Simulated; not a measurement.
# Run report: Cr, single-point calculation

- system: Cr (4 atoms in the cell)
- method: DFT, LDA, PAW with the program's default frozen-core files, scalar-relativistic, spin-polarised

The structure derives from an entry of the Crystallography Open Database. It belongs to a series of runs on one base structure; here: parallel moments, PAW files. Figures and captions count atoms from 1; the log counts them from 0 in places.

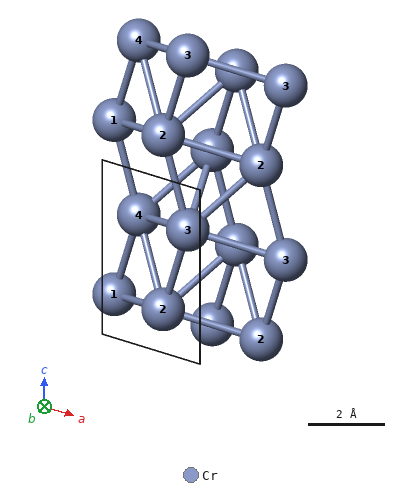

Figure 1. The structure as given in the input (ball-and-stick view of the reduced cell, repeated 2 × 1 × 2, along the b axis; atoms are numbered from 1 in the order of the input). Near neighbours in the crystal (not all of them lie inside the picture): Cr has 12 Cr at 2.71 Å.

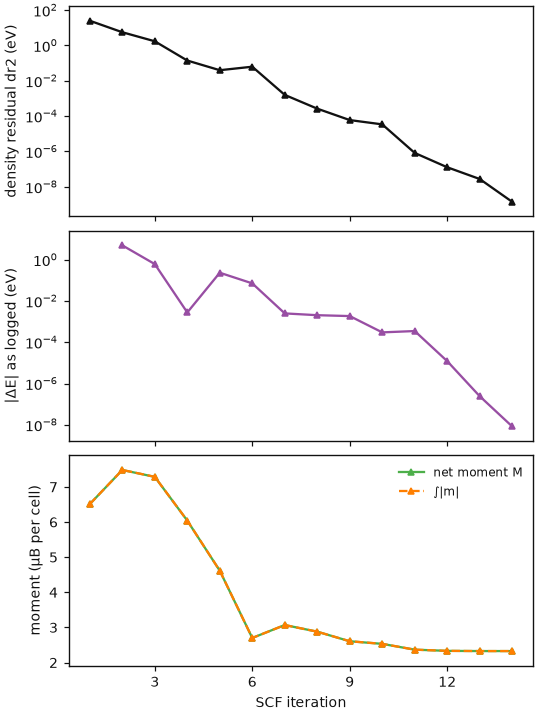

Figure 2. Convergence of the self-consistent field: density residual dr2, size of the energy change and magnetic moment against the SCF iteration. The residual falls almost steadily, with no more than small rises. The net moment goes from 6.5 to 2.3 μB per cell.

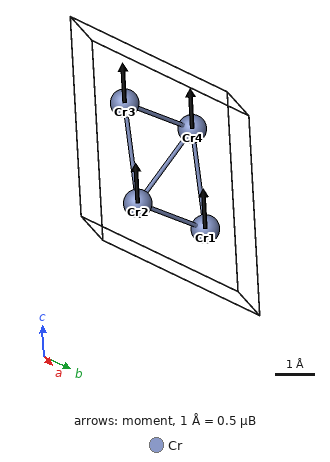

Figure 3. Magnetic moments of the sites as black arrows (ball-and-stick view of the reduced cell, seen slightly off an axis; atoms are numbered from 1 in the order of the input); small moments hardly show. The run is collinear, so the axis drawn is arbitrary. Site moments: all 4 Cr atoms (0.53 μB). They are counted near the atoms and needn't add up to the moment of the cell.

The input and output of the run follow.

The input
```yaml
crystal:
  lattice:
    - [2.714, 0.0, 0.0]
    - [0.0, 4.7007858918, 0.0]
    - [1.357, 2.3503929459, 4.41]
  atoms:
    - { symbol: Cr, position: [0.875, 0.2083333334, 0.25], spin: 3.0 }
    - { symbol: Cr, position: [0.375, 0.7083333334, 0.25], spin: 3.0 }
    - { symbol: Cr, position: [0.125, 0.7916666666, 0.75], spin: 3.0 }
    - { symbol: Cr, position: [0.625, 0.2916666666, 0.75], spin: 3.0 }
magnetization:
  spin_polarized: true
kpoints:
  mp_grid: { grid: [10, 10, 10] }
scf:
  occupations: { method: fermi_dirac, width: 0.03 }
  lower_state_search: "off"
hamiltonian:
  xc: lda
  pseudopotentials: { kind: paw }
output:
  forces: true
  stress: true
  eigenvalues: true
```

Command:
```bash
dft run input.yaml --threads 2 --pin off --max-ram 6144MiB --backend cpu --events-out ev --progress --plain --runs-dir out
```

Output
```
Engine: dft, aarch64-unknown-linux-gnu
Pseudopotentials: kind: paw
Pseudopotential: Cr, paw, valence charge 14, recommended cutoff 420 eV (normal), Cr.paw
Functional definition: SPW92
  exchange = slater_x
  correlation = pw_c
Crystal: 4 atoms, lattice volume = 56.262 Å³
Basis set: ecut = 420 eV, 1093 PW (Γ)
Bands: 41, of which v1, the nominal top of the filled ones, is band 28 counted from 1 (27 counted from 0)
Symmetry: 16 space group operations
Space group: P63/mmc (ITA 194), of the structure as read, at distance tolerance 3.8e-5 Å
Magnetic group: BNS 194.263 (UNI 1493), of the structure as read, at distance tolerance 3.8e-5 Å
k-points: 171 of 1000
Non-local potential: Cr, projectors of the file, l = 0: 3, l = 1: 2, l = 2: 3, l = 3: 1
PAW form: soft (Blöchl's): semilocal exchange-correlation on the pseudo side does not see the compensation charge
PAW frozen core: Cr, regenerated for the run's functional, and the local potential with it (the file was generated under x = pbe(κ = 0.804, μ = 0.2195149727645171), c = pbe(β = 0.06672455060314922))
PAW one-centre angular grid: Cr, 590 points (default); XC on 64 Gauss nodes
Initial density: superposition of atomic densities (chi_scale 0.1, normalization cell)
Starting moments: Σ|m| = 12 μB on 4 of 4 sites
Initial wavefunctions: pseudopotential atomic-orbital guess
Functional: x = slater, c = lda
SCF iter   1: F=—  HF=-13293.886680 eV  |F-HF|=—  |Δ(HF+E_count)|=         —  Δρ=2.07e-1 (↑2.07e-1 ↓5.62e-2)  dr2=2.50e1  dr2_m=5.36e0  M=6.513 μB ∫|m|=6.513 μB  β_m=0.30  ethr=3.10e-3  ⟨swp⟩=4.1  Hψ=41859  notcnv=0
preconditioner: auto → Kerker (q_TF=auto, 2.726 Å⁻¹)  [metal: Δε(μ)=0.007 eV  Ē_g=5.390 eV  σ=0.030 eV  W_gap=0.05  n_scr=20 (ndim 8)  ℏωp=24.3 eV  f_vac=0.000  D(μ)=5.84/eV (n_scr^D=80)]
spin=Collinear: Kerker preconditioning applied to the charge; magnetization (m = ρ↑ − ρ↓) channel mixes plain (no charge-response kernel on spin).
SCF iter   2: F=—  HF=-13288.948705 eV  |F-HF|=—  |Δ(HF+E_count)|=    4.94e0  Δρ=1.19e-1 (↑1.19e-1 ↓4.64e-2)  dr2=5.59e0  dr2_m=2.91e0  M=7.483 μB ∫|m|=7.484 μB  β_m=0.30  ethr=3.10e-3  ⟨swp⟩=2.1  Hψ=28707  notcnv=0  defer=732
Mixer restart at iter 2: flushing history
spin-set hold released at iteration 2 (the charge has settled, or the pull on large starting moments outlasts its swing): the magnetisation degrees of freedom join the quasi-Newton model from the next iteration; the mixer history was flushed
SCF iter   3: F=—  HF=-13288.338735 eV  |F-HF|=—  |Δ(HF+E_count)|=   6.10e-1  Δρ=7.50e-2 (↑7.50e-2 ↓4.05e-2)  dr2=1.72e0  dr2_m=1.48e0  M=7.287 μB ∫|m|=7.288 μB  β_m=0.56  ethr=3.10e-3  ⟨swp⟩=2.0  Hψ=21204  notcnv=0  defer=686
SCF iter   4: F=—  HF=-13288.335967 eV  |F-HF|=—  |Δ(HF+E_count)|=   2.77e-3  Δρ=3.56e-2 (↑3.56e-2 ↓2.59e-2)  dr2=1.40e-1  dr2_m=4.66e-1  M=6.042 μB ∫|m|=6.043 μB  β_m=0.73  ethr=3.07e-3  ⟨swp⟩=2.0  Hψ=21372  notcnv=0  defer=669
SCF iter   5: F=—  HF=-13288.569387 eV  |F-HF|=—  |Δ(HF+E_count)|=   2.33e-1  Δρ=1.82e-2 (↑1.11e-2 ↓1.82e-2)  dr2=3.97e-2  dr2_m=1.07e-1  M=4.616 μB ∫|m|=4.617 μB  β_m=0.87  ethr=2.49e-4  ⟨swp⟩=2.4  Hψ=26474  notcnv=0  defer=721
SCF iter   6: F=—  HF=-13288.640371 eV  |F-HF|=—  |Δ(HF+E_count)|=   7.10e-2  Δρ=9.84e-3 (↑9.84e-3 ↓5.33e-3)  dr2=6.26e-2  dr2_m=5.16e-3  M=2.702 μB ∫|m|=2.702 μB  β_m=0.93  ethr=7.09e-5  ⟨swp⟩=2.2  Hψ=23305  notcnv=0  defer=692
SCF iter   7: F=—  HF=-13288.637880 eV  |F-HF|=—  |Δ(HF+E_count)|=   2.49e-3  Δρ=3.85e-3 (↑3.85e-3 ↓2.14e-3)  dr2=1.59e-3  dr2_m=4.19e-3  M=3.070 μB ∫|m|=3.070 μB  β_m=0.94  ethr=7.09e-5  ⟨swp⟩=2.3  Hψ=23318  notcnv=0  defer=731
SCF iter   8: F=—  HF=-13288.639915 eV  |F-HF|=—  |Δ(HF+E_count)|=   2.04e-3  Δρ=2.08e-3 (↑1.48e-3 ↓2.08e-3)  dr2=2.65e-4  dr2_m=1.61e-3  M=2.881 μB ∫|m|=2.881 μB  β_m=0.95  ethr=2.85e-6  ⟨swp⟩=2.5  Hψ=26124  notcnv=0  defer=736
SCF iter   9: F=—  HF=-13288.641765 eV  |F-HF|=—  |Δ(HF+E_count)|=   1.85e-3  Δρ=9.48e-4 (↑6.62e-4 ↓9.48e-4)  dr2=5.98e-5  dr2_m=3.25e-4  M=2.608 μB ∫|m|=2.608 μB  β_m=0.98  ethr=4.73e-7  ⟨swp⟩=2.0  Hψ=21713  notcnv=0  defer=736
SCF iter  10: F=—  HF=-13288.642066 eV  |F-HF|=—  |Δ(HF+E_count)|=   3.00e-4  Δρ=6.87e-4 (↑4.87e-4 ↓6.87e-4)  dr2=3.42e-5  dr2_m=1.72e-4  M=2.534 μB ∫|m|=2.535 μB  β_m=0.99  ethr=1.07e-7  ⟨swp⟩=2.0  Hψ=17811  notcnv=0  defer=736
SCF iter  11: F=—  HF=-13288.642414 eV  |F-HF|=—  |Δ(HF+E_count)|=   3.48e-4  Δρ=1.26e-4 (↑1.04e-4 ↓1.26e-4)  dr2=8.26e-7  dr2_m=6.50e-6  M=2.369 μB ∫|m|=2.369 μB  β_m=0.99  ethr=6.12e-8  ⟨swp⟩=2.2  Hψ=23367  notcnv=0  defer=736
SCF iter  12: F=—  HF=-13288.642426 eV  |F-HF|=—  |Δ(HF+E_count)|=   1.21e-5  Δρ=2.40e-5 (↑2.40e-5 ↓1.65e-5)  dr2=1.28e-7  dr2_m=1.63e-7  M=2.335 μB ∫|m|=2.335 μB  β_m=1.00  ethr=1.47e-9  ⟨swp⟩=2.7  Hψ=24116  notcnv=0  defer=736
iter 13 did not close the SCF: its close was put off for a magnetic moment that had not settled (scf_convergence_deferred on its scf_iter line)
SCF iter  13: F=-13288.642426 eV  HF=-13288.642426 eV  |F-HF|=2.98e-8  |Δ(HF+E_count)|=   2.42e-7  Δρ=6.62e-6 (↑6.62e-6 ↓5.63e-6)  dr2=2.77e-8  dr2_m=5.79e-9  M=2.329 μB ∫|m|=2.329 μB  β_m=0.94  ethr=1.79e-10  ⟨swp⟩=8.6  Hψ=49400  notcnv=0
SCF iter  14: F=-13288.642426 eV  HF=-13288.642426 eV  |F-HF|=1.43e-9  |Δ(HF+E_count)|=   8.29e-9  Δρ=1.60e-6 (↑1.60e-6 ↓1.41e-6)  dr2=1.41e-9  dr2_m=3.72e-10  M=2.329 μB ∫|m|=2.329 μB  ethr=4.95e-11  ⟨swp⟩=1.4  Hψ=38796  notcnv=0
SCF 1 converged in 14 iterations: F = -13288.642426 eV  dr2 = 1.41e-9
  greatest PAW one-centre occupation: 1.000 electrons in one spin orbital (limit 2), on the Cr atom at site 3 (counted from 0), in its partial waves of l = 0
SCF converged after 14 iterations
Magnetization: 2.3289 μB (29.1645 up, 26.8355 down)
Absolute magnetization: 2.3291 μB (∫|ρ↑−ρ↓|, with the PAW one-centre terms)
Spin contamination: 0.0029 ħ² per cell (⟨S²⟩ above its minimum at these occupations)
Per-site moments (μB) at R_I (Å): [(0.531442176678265, 1.115832730725062), (0.5314421766782649, 1.1158327307250617), (0.5314421766782651, 1.1158327307250617), (0.531442176678265, 1.115832730725062)]
Free energy (F): -13288.642426 eV
Harris-Foulkes:  -13288.642426 eV  (|F-HF|=1.43e-9)
Internal energy: -13288.614308 eV  (E = F + TS)
E sigma→0 (E₀):  -13288.628367 eV
Entropy (-TS):   -0.028118 eV (-7.030 meV/atom)
Fermi energy:    14.869173 eV
--- Per-component energies (eV) ---
  E_band       = -792.751745
  E_kinetic    = 1357.805228
  E_local      = -5410.490159  (includes V_loc(G=0)·N_el)
  E_nonlocal   = 331.776532
  E_hartree    = 2293.575794
  E_xc         = -548.238821
  E_vxc        = -702.999056  (∫ρ·V_xc dr)
  E_paw        = -4560.860907  (= ΣΔE_a)
  E_vpaw       = -955.999340  (= ΣTr[D̂ρ^β])
  E_aug_tail   = 0.001454  (compensation charges beyond the density's cutoff)
  E_ewald      = -6753.643929
  E_core_change = 1.460499  (= ΣΔE_core)
  E_smearing   = -0.028118  (= −TS)
  E_closure    = -0.000000  (closes the sum)
  Σ components = -13288.642426   (vs F -13288.642426, Δ=0.00e0)
--- Forces (eV/Å), atoms counted from 1 ---
  atom   1  Cr    -0.00000000     0.00052690     0.00000000
  atom   2  Cr    -0.00000000     0.00052690     0.00000000
  atom   3  Cr     0.00000000    -0.00052690     0.00000000
  atom   4  Cr     0.00000000    -0.00052690     0.00000000
  max |Σ_I F_I| component: 1.04e-17 eV/Å
--- Stress (GPa, compression-positive) ---
      -40.375309      -0.000000      -0.000000
       -0.000000     -40.386965       0.000000
       -0.000000       0.000000     -34.028746
  P = ⅓ Tr σ = -38.2637 GPa (-382.637 kbar)
--- Band table (eV; the first three rows and the last of 342) ---
  k-point 0 ↑: bands = ["-56.2268", "-56.1346", "-56.1219", "-56.1219", "-28.0840", "-28.0840", "-28.0672", "-27.7425", "-27.7425", "-27.7045", "-27.7045", "-27.6894", "-27.6885", "-27.6210", "-27.6201", "-27.5644", "7.8312", "11.3946", "11.5348", "11.5348", "12.9800", "12.9800", "14.3468", "14.3473", "14.3636", "14.7191", "14.7197", "15.1745", "15.1748", "15.2783", "15.2783", "15.3948", "15.7111", "15.7111", "16.4294", "16.4298", "16.6986", "16.6986", "17.5494", "17.5494", "22.2707"]
  k-point 1 ↑: bands = ["-56.2246", "-56.1369", "-56.1266", "-56.1173", "-28.0933", "-28.0652", "-28.0552", "-27.7602", "-27.7327", "-27.7247", "-27.6877", "-27.6868", "-27.6859", "-27.6227", "-27.6217", "-27.5770", "7.9198", "11.3612", "11.4207", "11.7017", "12.8646", "13.0654", "14.3184", "14.3189", "14.3302", "14.6870", "14.6876", "14.9219", "15.1538", "15.1673", "15.2448", "15.2451", "15.6633", "16.3101", "16.4252", "16.4255", "16.6773", "16.7199", "16.8805", "18.2069", "22.6889"]
  k-point 2 ↑: bands = ["-56.2181", "-56.1435", "-56.1307", "-56.1131", "-28.0925", "-28.0401", "-28.0203", "-27.7761", "-27.7676", "-27.7087", "-27.6829", "-27.6820", "-27.6775", "-27.6275", "-27.6266", "-27.6136", "8.1814", "11.2304", "11.3936", "11.8424", "12.8636", "12.9861", "14.2364", "14.2649", "14.2653", "14.6018", "14.6023", "14.6206", "14.6253", "14.8319", "15.4204", "15.4206", "16.0401", "16.0658", "16.4040", "16.4043", "16.6589", "16.7392", "17.0281", "18.7700", "23.2545"]
  k-point 170 ↓: bands = ["-55.6084", "-55.6050", "-55.5872", "-55.5838", "-27.5793", "-27.5690", "-27.5253", "-27.4977", "-27.3034", "-27.2684", "-27.2656", "-27.2556", "-27.1872", "-27.1758", "-27.1749", "-27.1742", "11.7440", "11.8114", "12.2031", "12.2457", "13.0817", "13.2406", "13.3702", "13.4428", "14.8583", "15.0893", "15.1284", "15.2052", "15.7336", "16.3756", "16.5371", "16.8660", "17.1484", "17.1586", "17.2399", "17.2556", "17.4481", "17.9272", "19.1289", "19.5504", "23.6115"]
```

Results in brief

```csv
quantity,value
outcome,converged
space group (tolerance 0.01 Å),P6₃/mmc (194)
electrons treated,56
free energy,−13288.6424 eV
Fermi energy,14.869 eV
net moment of the cell,2.33 μB
integrated absolute moment,2.33 μB
pressure,−38.26 GPa
largest force (length of the vector),0.001 eV/Å
hardware,"2 threads of Arm Neoverse V2, 24 GiB of memory available, shared host"
wall time,26 s (CPU time 50 s)
peak memory,0.71 GiB
```

Remarks

The cell is under a tension of 38 GPa at this level, so it is not at its equilibrium volume.
